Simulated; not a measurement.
**Be3Ru(001) (I4/mmm bulk, the cell from a database of computed structures, not from a measurement, 6 atomic planes (those closer than 0.6 Å count as one), 9 Å, BeRu-terminated): images, spectra and barriers**

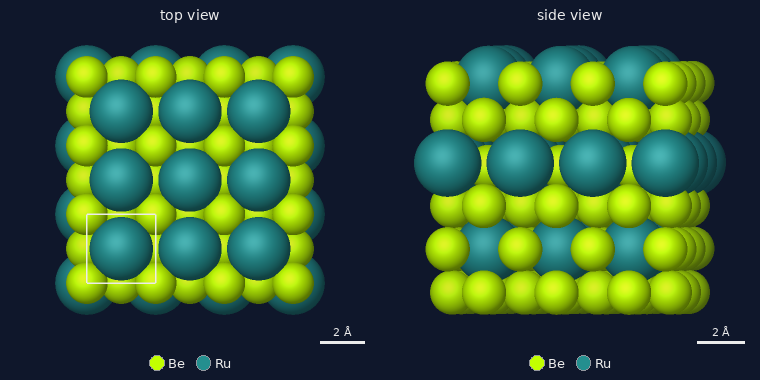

The relaxed structure from above and from the side.

These are results of DFT PBEsol, scalar-relativistic, plane waves, PAW, not measurements. Cutoff 420 eV, 19 × 19 k-points, Gaussian smearing 0.1 eV, dipole correction. The slab is a cut without reconstruction beyond its cell, at the source's lattice constants, with its lower half held fixed and the rest relaxed. No spin polarisation. The run couldn't confirm all of its levels under its output density. The run warns that the functional's potential is rough in the thin density of the vacuum, where the tip is; weak contrasts and barriers may feel it. On this mesh the free atoms still feel up to 0.11 eV/Å.

Model: Tersoff–Hamann, s-wave tip, no tip–sample forces. Bias windows are sharp sums over the levels of the k mesh.

Input

```yaml
crystal:
  lattice:
    - [3.1651086, 0.0, 0.0]
    - [0.0, 3.1651086, 0.0]
    - [0.0, 0.0, 26.3716151593]
  atoms:
    - { symbol: Be, position: [0.5, 0.0, 0.322316246] }
    - { symbol: Be, position: [0.0, 0.5, 0.322316246] }
    - { symbol: Be, position: [0.0, 0.0, 0.3933897497] }
    - { symbol: Ru, position: [0.5, 0.5, 0.3933897497] }
    - { symbol: Be, position: [0.0, 0.5, 0.4644632534] }
    - { symbol: Be, position: [0.5, 0.0, 0.4644632534] }
    - { symbol: Be, position: [0.5, 0.5, 0.5283774816] }
    - { symbol: Ru, position: [0.0, 0.0, 0.5349241742] }
    - { symbol: Be, position: [0.5, 0.0, 0.6058744509] }
    - { symbol: Be, position: [0.0, 0.5, 0.6058744509] }
    - { symbol: Be, position: [0.0, 0.0, 0.6653334083] }
    - { symbol: Ru, position: [0.5, 0.5, 0.6720535115] }
basis:
  ecutwfc: 420
  fft_grid_basis: typed
kpoints:
  mp_grid: { grid: [19, 19, 1] }
hamiltonian:
  xc: pbesol
scf:
  occupations: { method: gaussian, width: 0.1 }
output:
  forces: true
  eigenvalues: true
  band_densities:
    - { e_range: [-2.0, -1.0] }
    - { e_range: [-1.0, -0.5] }
    - { e_range: [-0.5, -0.25] }
    - { e_range: [-0.25, 0.0] }
    - { e_range: [0.0, 0.25] }
    - { e_range: [0.25, 0.5] }
    - { e_range: [0.5, 1.0] }
    - { e_range: [1.0, 1.5] }
  band_residual_tolerance: 1.0e-05
  write_potential: true
  elf: true
  write_density: true
  volumetric_format: npy
efield:
  axis: 3
  dipole_correction: true
  ramp_width: 0.04
checkpoint:
  read: start.run
  write: ck
  compress: false
  write_wavefunctions: false
  write_every: 100000
```

Command:

```sh
dft run input.yaml --threads 1 --pin off --max-ram 2211MiB --backend cpu --events-out ev --progress --plain --runs-dir out
```

Cost without the relaxation before it: 64 s on 1 thread of Intel(R) Xeon(R) Platinum 8375C CPU @ 2.90GHz (Ice Lake), with other jobs on the host, peak memory 0.8 GiB.

## 1. One image

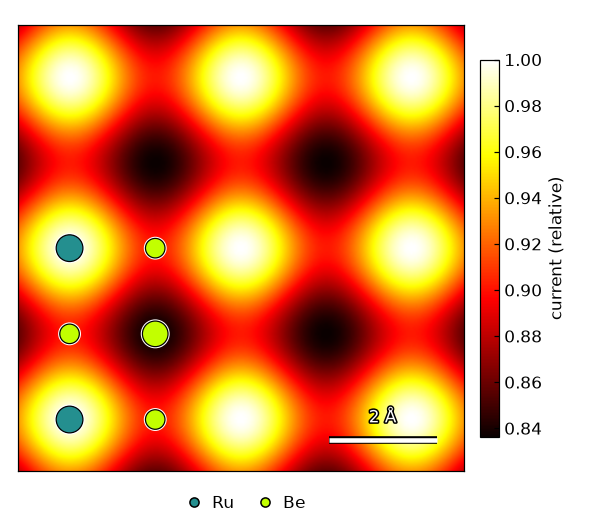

Constant-height image 3.5 Å above the topmost atom of this surface, sample bias +1.00 V. The atoms seen from above are drawn over one corner (deeper ones smaller).

> What lies under the maxima and minima of this image?

The brightest spots lie over the top Ru atoms; the darkest points are over the top Be atoms. The brightest point carries 1.2 times the current of the darkest. So weak a contrast (1.2 times) depends on the k-mesh and on the tip.

## 2. Approach curves

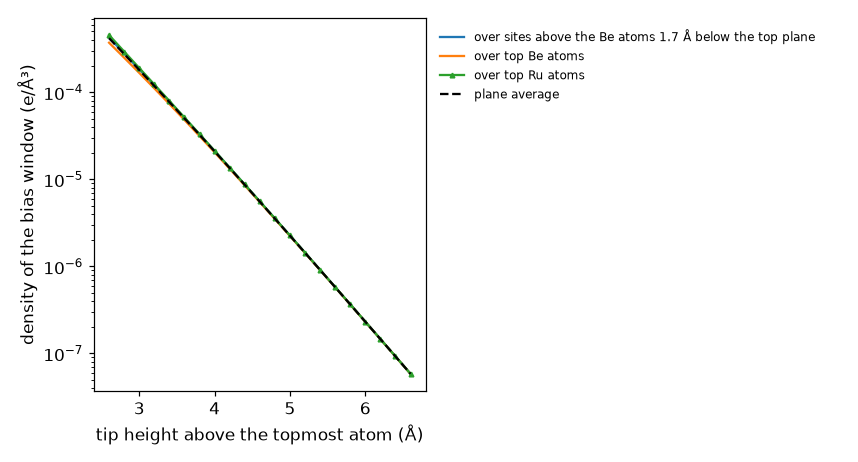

Approach curves over this surface at a sample bias of −0.50 V.

> Estimate the decay constant and the apparent barrier, and compare with the vacuum level, which the run puts 4.77 eV above zero bias.

Near 4 Å the plane average falls as exp(−2.20 z/Å), a factor of 9 per ångström, which gives an apparent barrier of 4.6 eV (0.952 eV Å² times the slope squared). The apparent barrier is close to 4.77 eV. At 4 Å the 0.25 eV of states nearest the highest filled state carry 59 % of the density.

## 3. Barrier map

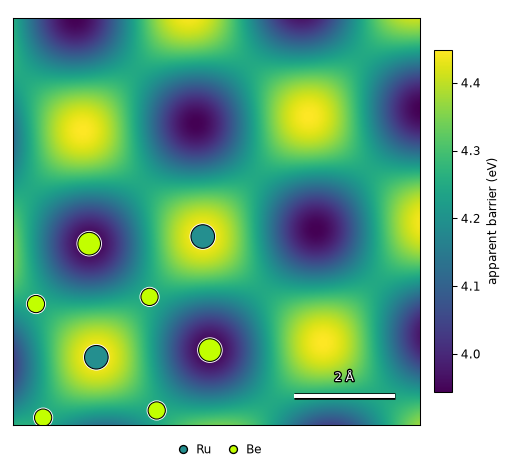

Map of the apparent barrier height, 0.952 eV Å² × (d ln I/dz)², 3.4 Å above this surface at +0.25 V; lighter colours are higher.

> Where is the apparent barrier highest and lowest, and over what range?

It is highest, 4.4 eV, over the top Ru atoms, and lowest, 3.9 eV, over the top Be atoms. The vacuum level lies 4.77 eV above zero bias.

## 4. Bias series

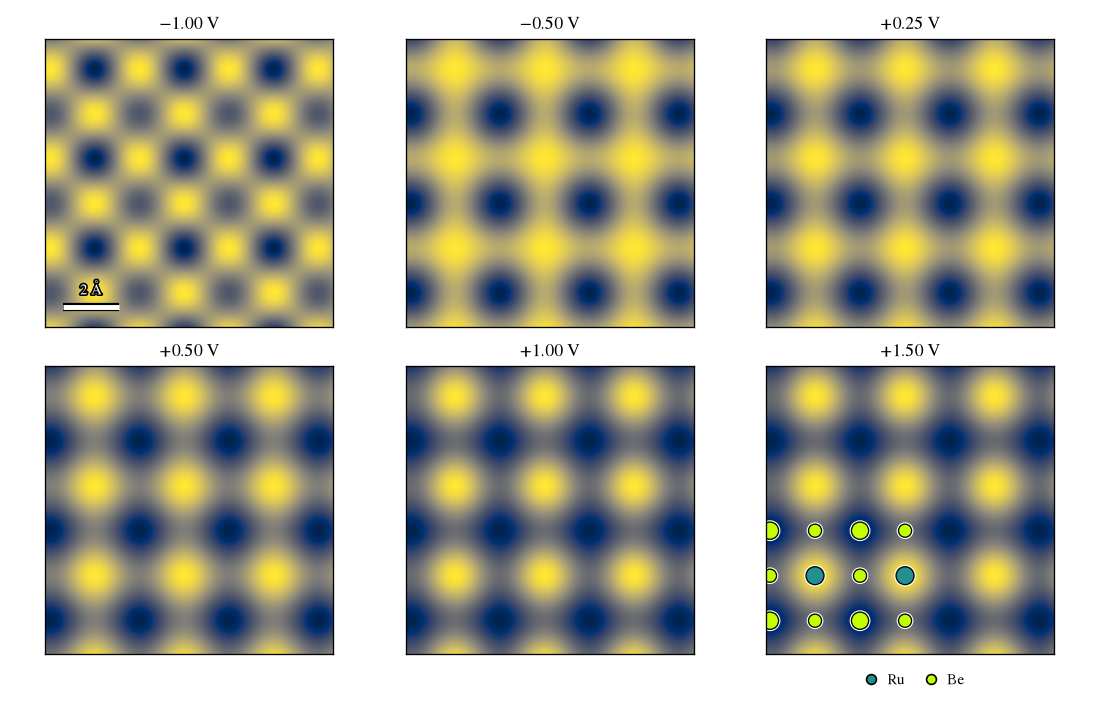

Constant-current images of this surface at 6 sample biases, each on its own colour scale; the last has the atoms seen from above drawn over one corner (deeper ones smaller).

> How do the images change with bias?

```csv
bias,set point (e/Å³),corrugation,brightest over
−1.00 V,2.4 × 10⁻⁴,5 pm,sites above the Be atoms 1.7 Å below the top plane
−0.50 V,1.8 × 10⁻⁴,6 pm,top Ru atoms
+0.25 V,1.7 × 10⁻⁴,9 pm,top Ru atoms
+0.50 V,3.2 × 10⁻⁴,10 pm,top Ru atoms
+1.00 V,9.0 × 10⁻⁴,14 pm,top Ru atoms
+1.50 V,1.4 × 10⁻³,17 pm,top Ru atoms
```

The slab has states at the Fermi level, so this model gives a current down to small biases. Its work function (top face) is 4.77 eV.

The weakest contrasts here depend on the k mesh and on the tip.
